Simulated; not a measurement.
**Ti₂₄BO₁₆: geometry relaxation (part 1 of 3)**

The run: geometry relaxation of Ti₂₄BO₁₆ (defect cell, 41 atoms in the cell). Method and program: DFT PBE, scalar-relativistic, plane waves, PAW, spin-polarised.

The structure derives from a Materials Project entry. Figures and captions count atoms from 1; the log counts them from 0 in places.

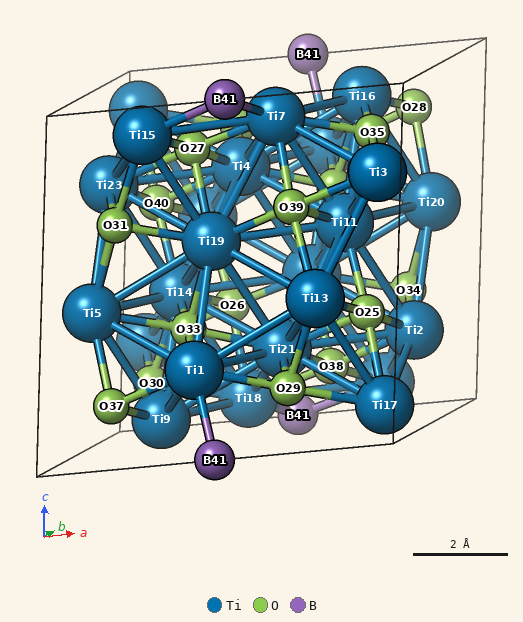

Figure 1. The starting structure (ball-and-stick view of the cell of the calculation, seen slightly off an axis; atoms are numbered from 1 in the order of the input). An atom can appear more than once, as a periodic image. Near neighbours in the periodic cell (some may lie outside the picture): Ti has 1 B at 2.07 to 2.18 Å, 4 O at 1.96 to 2.16 Å and 12 Ti at 2.87 to 3.08 Å; Ti has 4 O at 2.03 to 2.19 Å and 12 Ti at 2.87 to 3.03 Å; O has 6 Ti at 1.96 to 2.19 Å; B has 6 Ti at 2.07 to 2.18 Å.

Input file:
```yaml
crystal:
  lattice:
    - [-5.102133, -2.945718, 4.953795]
    - [5.102133, -2.945718, 4.953795]
    - [0.0, 5.891435, 4.953795]
  atoms:
    - { symbol: Ti, position: [0.4155839155, 0.0847707302, 0.247169266], spin: 0.5 }
    - { symbol: Ti, position: [0.9154, 0.5846, 0.25] }
    - { symbol: Ti, position: [0.9154, 0.0846, 0.75] }
    - { symbol: Ti, position: [0.4154, 0.5846, 0.75] }
    - { symbol: Ti, position: [0.0846, 0.25, 0.4154] }
    - { symbol: Ti, position: [0.5846, 0.75, 0.4154] }
    - { symbol: Ti, position: [0.5867267257, 0.2481522639, 0.9147928438], spin: 0.5 }
    - { symbol: Ti, position: [0.0846, 0.75, 0.9154] }
    - { symbol: Ti, position: [0.25, 0.4154, 0.0846] }
    - { symbol: Ti, position: [0.7615444251, 0.9156013285, 0.0785617371], spin: 0.5 }
    - { symbol: Ti, position: [0.75, 0.4154, 0.5846] }
    - { symbol: Ti, position: [0.25, 0.9154, 0.5846] }
    - { symbol: Ti, position: [0.75, 0.0846, 0.4154] }
    - { symbol: Ti, position: [0.25, 0.5846, 0.4154] }
    - { symbol: Ti, position: [0.2508017952, 0.0853636344, 0.9139645027], spin: 0.5 }
    - { symbol: Ti, position: [0.75, 0.5846, 0.9154] }
    - { symbol: Ti, position: [0.9154, 0.25, 0.0846] }
    - { symbol: Ti, position: [0.4161342085, 0.7497681321, 0.0865040872], spin: 0.5 }
    - { symbol: Ti, position: [0.4154, 0.25, 0.5846] }
    - { symbol: Ti, position: [0.9154, 0.75, 0.5846] }
    - { symbol: Ti, position: [0.5846, 0.4154, 0.25] }
    - { symbol: Ti, position: [0.0846, 0.9154, 0.25] }
    - { symbol: Ti, position: [0.0846, 0.4154, 0.75] }
    - { symbol: Ti, position: [0.5866141602, 0.9151085217, 0.7492647174], spin: 0.5 }
    - { symbol: O, position: [0.837461, 0.337461, 0.337461] }
    - { symbol: O, position: [0.342090887, 0.8391391214, 0.341134433] }
    - { symbol: O, position: [0.3352117836, 0.3340318995, 0.8395070427] }
    - { symbol: O, position: [0.8377683211, 0.8414352632, 0.843591683] }
    - { symbol: O, position: [0.6610986834, 0.1655707065, 0.1651000081] }
    - { symbol: O, position: [0.162539, 0.662539, 0.162539] }
    - { symbol: O, position: [0.162539, 0.162539, 0.662539] }
    - { symbol: O, position: [0.662539, 0.662539, 0.662539] }
    - { symbol: O, position: [0.337461, 0.337461, 0.337461] }
    - { symbol: O, position: [0.837461, 0.837461, 0.337461] }
    - { symbol: O, position: [0.837461, 0.337461, 0.837461] }
    - { symbol: O, position: [0.3446645472, 0.8385319605, 0.8378911886] }
    - { symbol: O, position: [0.1658985433, 0.1665618345, 0.1599939389] }
    - { symbol: O, position: [0.6654388848, 0.6638958631, 0.1633210895] }
    - { symbol: O, position: [0.6577662235, 0.1625936171, 0.6682619602] }
    - { symbol: O, position: [0.162539, 0.662539, 0.662539] }
    - { symbol: B, position: [0.4989796125, 0.0016255747, 0.0013499912], spin: 0.5 }
magnetization:
  spin_polarized: true
basis:
  ecutwfc: 420
  fft_grid_basis: typed
kpoints:
  mp_grid: { grid: [3, 3, 3] }
hamiltonian:
  xc: pbe
  pseudopotentials: { kind: paw }
scf:
  occupations: { method: gaussian, width: 0.05 }
output:
  forces: true
  stress: false
  eigenvalues: false
  bader: false
  write_density: false
  volumetric_format: npy
  populations: true
relax:
  adjacent_minimum: "off"
  max_steps: 30
  f_tol: 0.05
```

Run on 4 threads of Arm Neoverse V2, 24 GiB of memory available, shared host.

Launched with:
```bash
dft run input.yaml --threads 4 --pin off --max-ram 10240MiB --backend cpu --events-out ev --progress --plain --runs-dir out
```

The program's output:
```
settings of this run that can trade accuracy for cost: output.eigenvalues: false. Do not mix this run's numbers with those of runs without the same settings; the input reference describes each key
Engine: dft, aarch64-unknown-linux-gnu
Pseudopotentials: kind: paw
Pseudopotential: Ti, paw, valence charge 12, recommended cutoff 420 eV (normal), Ti.paw
Pseudopotential: O, paw, valence charge 6, recommended cutoff 420 eV (normal), O.paw
Pseudopotential: B, paw, valence charge 3, recommended cutoff 420 eV (normal), B.paw
Functional definition: PBE
  parameter kappa = 0.804
  parameter beta = 0.06672455060314922
  exchange = pbe_x(kappa = kappa, mu = beta*pi^2/3)
  correlation = pbe_c(beta = beta)
Crystal: 41 atoms, lattice volume = 446.717 Å³
Basis set: ecut = 420 eV, 8729 PW (Γ), exchange–correlation on 108×108×108 points (8 copies of the dense FFT grid, shifted against one another)
Bands: 237, of which v1, the nominal top of the filled ones, is band 194 counted from 1 (193 counted from 0)
Symmetry: 1 space group operations
Space group: P1 (ITA 1), of the structure as read, at distance tolerance 7.6e-5 Å
Magnetic group: BNS 1.1 (UNI 1), of the structure as read, at distance tolerance 7.6e-5 Å
k-points: 14 of 27 (time reversal used)
Non-local potential: Ti, projectors of the file, l = 0: 3, l = 1: 2, l = 2: 3, l = 3: 1
Non-local potential: O, projectors of the file, l = 0: 2, l = 1: 2, l = 2: 1
Non-local potential: B, projectors of the file, l = 0: 2, l = 1: 2, l = 2: 1
PAW form: soft (Blöchl's): semilocal exchange-correlation on the pseudo side does not see the compensation charge
PAW one-centre angular grid: Ti, 590 points (default); XC on 64 Gauss nodes
PAW one-centre angular grid: O, 110 points (default); XC on 64 Gauss nodes
PAW one-centre angular grid: B, 110 points (default); XC on 64 Gauss nodes
Initial density: superposition of atomic densities (chi_scale 0.1, normalization cell, long waves kept (reshape's long-wave potential 0.04 eV rms))
Starting moments: Σ|m| = 3.5 μB on 7 of 41 sites
Initial wavefunctions: pseudopotential atomic-orbital guess
Functional: x = pbe(κ = 0.804, μ = 0.2195149727645171), c = pbe(β = 0.06672455060314922)
SCF iter   1: F=—  HF=-69273.623374 eV  |F-HF|=—  |Δ(HF+E_count)|=         —  Δρ=6.24e-2 (↑6.24e-2 ↓6.22e-2)  dr2=8.51e1  dr2_m=3.20e-1  M=1.002 μB ∫|m|=1.680 μB  β_m=0.30  ethr=3.10e-3  ⟨swp⟩=5.8  Hψ=25871  notcnv=0
Mixer restart at iter 1: flushing history
preconditioner: auto → Kerker (q_TF=auto, 2.664 Å⁻¹)  [metal: Δε(μ)=0.002 eV  Ē_g=8.131 eV  σ=0.050 eV  W_gap=0.03  n_scr=142 (ndim 8)  ℏωp=24.5 eV  f_vac=0.000  D(μ)=13.91/eV (n_scr^D=92)]
spin=Collinear: Kerker preconditioning applied to the charge; magnetization (m = ρ↑ − ρ↓) channel mixes plain (no charge-response kernel on spin).
SCF iter   2: F=—  HF=-69266.503597 eV  |F-HF|=—  |Δ(HF+E_count)|=    7.12e0  Δρ=2.53e-2 (↑2.34e-2 ↓2.53e-2)  dr2=1.86e1  dr2_m=1.75e-1  M=0.906 μB ∫|m|=1.529 μB  β_m=0.37  ethr=3.10e-3  ⟨swp⟩=3.0  Hψ=10818  notcnv=0  defer=973
SCF iter   3: F=—  HF=-69269.384844 eV  |F-HF|=—  |Δ(HF+E_count)|=    2.88e0  Δρ=1.59e-2 (↑1.30e-2 ↓1.59e-2)  dr2=9.05e0  dr2_m=8.00e-2  M=0.628 μB ∫|m|=1.265 μB  β_m=0.69  ethr=3.10e-3  ⟨swp⟩=2.2  Hψ=10184  notcnv=0  defer=973
SCF iter   4: F=—  HF=-69269.655227 eV  |F-HF|=—  |Δ(HF+E_count)|=   2.70e-1  Δρ=1.65e-2 (↑1.65e-2 ↓1.65e-2)  dr2=1.01e1  dr2_m=6.03e-3  M=0.142 μB ∫|m|=0.556 μB  β_m=0.54  ethr=2.34e-3  ⟨swp⟩=3.2  Hψ=10440  notcnv=0  defer=959
SCF iter   5: F=—  HF=-69268.765521 eV  |F-HF|=—  |Δ(HF+E_count)|=   8.90e-1  Δρ=5.38e-3 (↑5.38e-3 ↓5.17e-3)  dr2=6.17e-1  dr2_m=2.60e-3  M=0.064 μB ∫|m|=0.423 μB  β_m=0.59  ethr=2.34e-3  ⟨swp⟩=3.0  Hψ=8171  notcnv=0  defer=960
SCF iter   6: F=—  HF=-69269.385122 eV  |F-HF|=—  |Δ(HF+E_count)|=   6.20e-1  Δρ=3.11e-3 (↑3.11e-3 ↓2.85e-3)  dr2=2.72e-1  dr2_m=1.61e-3  M=0.064 μB ∫|m|=0.304 μB  β_m=0.60  ethr=1.60e-4  ⟨swp⟩=2.0  Hψ=9168  notcnv=0  defer=960
SCF iter   7: F=—  HF=-69269.449763 eV  |F-HF|=—  |Δ(HF+E_count)|=         —  Δρ=2.18e-3 (↑2.18e-3 ↓1.89e-3)  dr2=1.31e-1  dr2_m=1.95e-3  M=-0.007 μB ∫|m|=0.172 μB  β_m=0.60  ethr=7.04e-5  ⟨swp⟩=2.0  Hψ=8068  notcnv=0  defer=960
Mixer restart at iter 7: flushing history
SCF iter   8: F=—  HF=-69269.457569 eV  |F-HF|=—  |Δ(HF+E_count)|=   7.81e-3  Δρ=2.14e-3 (↑2.14e-3 ↓2.11e-3)  dr2=1.46e-1  dr2_m=7.23e-4  M=-0.012 μB ∫|m|=0.115 μB  β_m=0.49  ethr=3.39e-5  ⟨swp⟩=2.0  Hψ=8752  notcnv=0  defer=960
SCF iter   9: F=—  HF=-69269.447032 eV  |F-HF|=—  |Δ(HF+E_count)|=   1.05e-2  Δρ=7.99e-4 (↑7.99e-4 ↓7.08e-4)  dr2=1.62e-2  dr2_m=5.46e-4  M=-0.013 μB ∫|m|=0.102 μB  β_m=0.63  ethr=3.39e-5  ⟨swp⟩=2.0  Hψ=7725  notcnv=0  defer=960
SCF iter  10: F=—  HF=-69269.444875 eV  |F-HF|=—  |Δ(HF+E_count)|=   2.16e-3  Δρ=4.41e-4 (↑4.41e-4 ↓4.17e-4)  dr2=5.87e-3  dr2_m=5.29e-5  M=-0.012 μB ∫|m|=0.041 μB  β_m=0.55  ethr=4.19e-6  ⟨swp⟩=2.0  Hψ=8929  notcnv=0  defer=960
SCF iter  11: F=—  HF=-69269.443977 eV  |F-HF|=—  |Δ(HF+E_count)|=   8.98e-4  Δρ=1.87e-4 (↑1.85e-4 ↓1.87e-4)  dr2=1.28e-3  dr2_m=5.33e-6  M=-0.011 μB ∫|m|=0.018 μB  β_m=0.54  ethr=1.52e-6  ⟨swp⟩=2.0  Hψ=8551  notcnv=0  defer=960
SCF iter  12: F=—  HF=-69269.444096 eV  |F-HF|=—  |Δ(HF+E_count)|=   1.20e-4  Δρ=1.01e-4 (↑9.27e-5 ↓1.01e-4)  dr2=3.45e-4  dr2_m=2.32e-6  M=-0.009 μB ∫|m|=0.012 μB  β_m=0.64  ethr=3.30e-7  ⟨swp⟩=2.0  Hψ=7439  notcnv=0  defer=960
SCF iter  13: F=—  HF=-69269.444093 eV  |F-HF|=—  |Δ(HF+E_count)|=   3.18e-6  Δρ=4.90e-5 (↑4.90e-5 ↓4.31e-5)  dr2=6.81e-5  dr2_m=5.39e-7  M=-0.005 μB ∫|m|=0.007 μB  β_m=0.72  ethr=8.91e-8  ⟨swp⟩=2.0  Hψ=8936  notcnv=0  defer=960
SCF iter  14: F=—  HF=-69269.444105 eV  |F-HF|=—  |Δ(HF+E_count)|=   1.22e-5  Δρ=5.80e-5 (↑5.80e-5 ↓5.70e-5)  dr2=1.17e-4  dr2_m=1.58e-7  M=-0.003 μB ∫|m|=0.004 μB  β_m=0.55  ethr=1.76e-8  ⟨swp⟩=2.2  Hψ=9905  notcnv=0  defer=960
SCF iter  15: F=-69269.444099 eV  HF=-69269.444100 eV  |F-HF|=1.00e-6  |Δ(HF+E_count)|=   5.69e-6  Δρ=9.64e-6 (↑9.64e-6 ↓7.33e-6)  dr2=1.31e-6  dr2_m=1.34e-7  M=-0.003 μB ∫|m|=0.003 μB  ethr=1.61e-8  ⟨swp⟩=2.0  Hψ=15251  notcnv=0
WARN: the starting moments were not kept: the SCF closed with an absolute magnetisation of 2.9e-3 μB, where they sum to 3.5 μB in size (7 sites). That is at most 0.1 of that sum. Measured as dr2_m measures the in/out step, that magnetisation stands 1.8e-7 eV from none, at or under the dr2_threshold of 6.3e-5 eV: it is no larger than a step whose dr2_m would equal this threshold. The system may hold no moment; this SCF shows only that its start led to no more than that. To try another start: raise the starting moments (crystal.atoms[].spin, magnetization.per_species, magnetization.initial_magnetization, or on a non-collinear deck that types none of these the spinor_matrix: blocks that start its atoms; where the total moment is fixed, keep their sum and leave initial_magnetization as it is; typed ones take the place of any that the run laid by itself, positive ones on a crystal's lanthanoids without a Hubbard term where scf.initial_density.shell_occupations: [] is typed) or, if the notice of its spin-set hold's release reads "site moments contracting" or "site moments show no strong build", lengthen the hold (scf.mixing.spin_hold: { on: { confirm: 4 } }). Each may lead to a state that holds a moment. A second SCF, from the converged charge density, with the starting moments and any scf.initial_density.shell_occupations laid on it anew, would have followed, and was not run: the deck does not ask for one (magnetization.retry_lost_moments is false, the default). To let it run, set magnetization.retry_lost_moments: true and run the deck again, where that key's refused combinations let it; where memory then withholds it, that run's warning says so.
SCF 1 converged in 15 iterations: F = -69269.444099 eV  dr2 = 1.31e-6
  greatest PAW one-centre occupation: 0.999 electrons in one spin orbital (limit 2), on the Ti atom at site 9 (counted from 0), in its partial waves of l = 0
relax step   1: F+E_penalty+E_count = -69269.44409859 eV  Δ(F+E_penalty+E_count) = +0.000e0 eV  max|allowed force component| = 2.167e0 eV/Å  Δτ_max = 0.0000 Å  (15 SCF iters, dr2 threshold 6.25e-5 eV, accepted)
Initial density: handed on by an earlier stage of this run
Starting moments: Σ|m| = 3.5 μB on 7 of 41 sites; this step starts from the density that it was given
Initial wavefunctions: those handed on with the density
iter 1 solved again at ethr=1.80e-4 eV; its pass at ethr=3.10e-3 eV (dr2=6.97e-1 eV) is discarded
SCF iter   1: F=—  HF=-69269.871010 eV  |F-HF|=—  |Δ(HF+E_count)|=         —  Δρ=4.51e-3 (↑4.25e-3 ↓4.51e-3)  dr2=6.96e-1  dr2_m=6.20e-3  M=-0.004 μB ∫|m|=0.029 μB  β_m=0.30  ethr=1.80e-4  ⟨swp⟩=1.0  Hψ=19052  notcnv=0  defer=971
preconditioner: auto → Kerker (q_TF=auto, 2.664 Å⁻¹)  [metal: Δε(μ)=0.009 eV  Ē_g=9.012 eV  σ=0.050 eV  W_gap=0.10  n_scr=142 (ndim 8)  ℏωp=24.5 eV  f_vac=0.000  D(μ)=21.26/eV (n_scr^D=196)]
spin=Collinear: Kerker preconditioning applied to the charge; magnetization (m = ρ↑ − ρ↓) channel mixes plain (no charge-response kernel on spin).
SCF iter   2: F=—  HF=-69269.825910 eV  |F-HF|=—  |Δ(HF+E_count)|=   4.51e-2  Δρ=2.81e-3 (↑2.60e-3 ↓2.81e-3)  dr2=1.53e-1  dr2_m=3.26e-3  M=-0.003 μB ∫|m|=0.022 μB  β_m=0.37  ethr=1.80e-4  ⟨swp⟩=2.0  Hψ=7083  notcnv=0  defer=971
SCF iter   3: F=—  HF=-69269.809398 eV  |F-HF|=—  |Δ(HF+E_count)|=   1.65e-2  Δρ=1.71e-3 (↑1.60e-3 ↓1.71e-3)  dr2=1.01e-1  dr2_m=1.09e-3  M=-0.002 μB ∫|m|=0.015 μB  β_m=0.47  ethr=3.96e-5  ⟨swp⟩=2.0  Hψ=6940  notcnv=0  defer=971
SCF iter   4: F=—  HF=-69269.799568 eV  |F-HF|=—  |Δ(HF+E_count)|=   9.83e-3  Δρ=5.35e-4 (↑5.24e-4 ↓5.35e-4)  dr2=1.65e-2  dr2_m=9.81e-6  M=-0.001 μB ∫|m|=0.005 μB  β_m=0.62  ethr=2.61e-5  ⟨swp⟩=2.0  Hψ=8922  notcnv=0  defer=971
SCF iter   5: F=—  HF=-69269.802551 eV  |F-HF|=—  |Δ(HF+E_count)|=   2.98e-3  Δρ=5.08e-4 (↑5.08e-4 ↓5.08e-4)  dr2=1.74e-2  dr2_m=4.93e-6  M=-0.001 μB ∫|m|=0.003 μB  β_m=0.62  ethr=4.28e-6  ⟨swp⟩=2.0  Hψ=7560  notcnv=0  defer=971
SCF iter   6: F=—  HF=-69269.801335 eV  |F-HF|=—  |Δ(HF+E_count)|=   1.22e-3  Δρ=2.95e-4 (↑2.95e-4 ↓2.94e-4)  dr2=6.94e-3  dr2_m=4.49e-7  M=-0.001 μB ∫|m|=0.001 μB  β_m=0.66  ethr=4.28e-6  ⟨swp⟩=2.0  Hψ=7472  notcnv=0  defer=971
SCF iter   7: F=—  HF=-69269.800055 eV  |F-HF|=—  |Δ(HF+E_count)|=   1.28e-3  Δρ=2.05e-4 (↑2.02e-4 ↓2.05e-4)  dr2=1.47e-3  dr2_m=3.88e-7  M=-0.000 μB ∫|m|=0.001 μB  β_m=0.64  ethr=1.79e-6  ⟨swp⟩=2.0  Hψ=7657  notcnv=0  defer=971
SCF iter   8: F=—  HF=-69269.800794 eV  |F-HF|=—  |Δ(HF+E_count)|=   7.39e-4  Δρ=1.54e-4 (↑1.53e-4 ↓1.54e-4)  dr2=8.72e-4  dr2_m=2.91e-8  M=-0.000 μB ∫|m|=0.001 μB  β_m=0.55  ethr=3.79e-7  ⟨swp⟩=2.1  Hψ=8832  notcnv=0  defer=971
SCF iter   9: F=—  HF=-69269.801072 eV  |F-HF|=—  |Δ(HF+E_count)|=   2.78e-4  Δρ=6.11e-5 (↑6.11e-5 ↓6.10e-5)  dr2=1.31e-4  dr2_m=1.58e-7  M=-0.000 μB ∫|m|=0.001 μB  β_m=0.78  ethr=2.25e-7  ⟨swp⟩=2.0  Hψ=7484  notcnv=0  defer=971
SCF iter  10: F=—  HF=-69269.801232 eV  |F-HF|=—  |Δ(HF+E_count)|=   1.61e-4  Δρ=4.18e-5 (↑4.18e-5 ↓4.16e-5)  dr2=5.77e-5  dr2_m=4.79e-8  M=-0.000 μB ∫|m|=0.000 μB  β_m=0.77  ethr=3.39e-8  ⟨swp⟩=2.0  Hψ=8949  notcnv=0  defer=971
SCF iter  11: F=-69269.801194 eV  HF=-69269.801253 eV  |F-HF|=5.93e-5  |Δ(HF+E_count)|=   2.08e-5  Δρ=4.20e-5 (↑4.18e-5 ↓4.20e-5)  dr2=6.26e-5  dr2_m=2.22e-8  M=-0.000 μB ∫|m|=0.000 μB  ethr=1.49e-8  ⟨swp⟩=1.6  Hψ=15729  notcnv=0
the starting moments were not kept: the SCF closed with an absolute magnetisation of 1.4e-4 μB, where they sum to 3.5 μB in size (7 sites). That is at most 0.1 of that sum. Measured as dr2_m measures the in/out step, that magnetisation stands 6.0e-10 eV from none, at or under the dr2_threshold of 1.0e-4 eV: it is no larger than a step whose dr2_m would equal this threshold.
SCF 2 converged in 11 iterations: F = -69269.801194 eV  dr2 = 6.26e-5
relax step   2: F+E_penalty+E_count = -69269.80119387 eV  Δ(F+E_penalty+E_count) = -3.571e-1 eV  max|allowed force component| = 9.301e-1 eV/Å  Δτ_max = 0.1117 Å  (11 SCF iters, dr2 threshold 1.00e-4 eV, accepted)
```

Timing: the run behind this (41 atoms in its input) took 13 min of wall time on 4 threads of Arm Neoverse V2. The machine was shared, so the time is rough. The program was a development build.
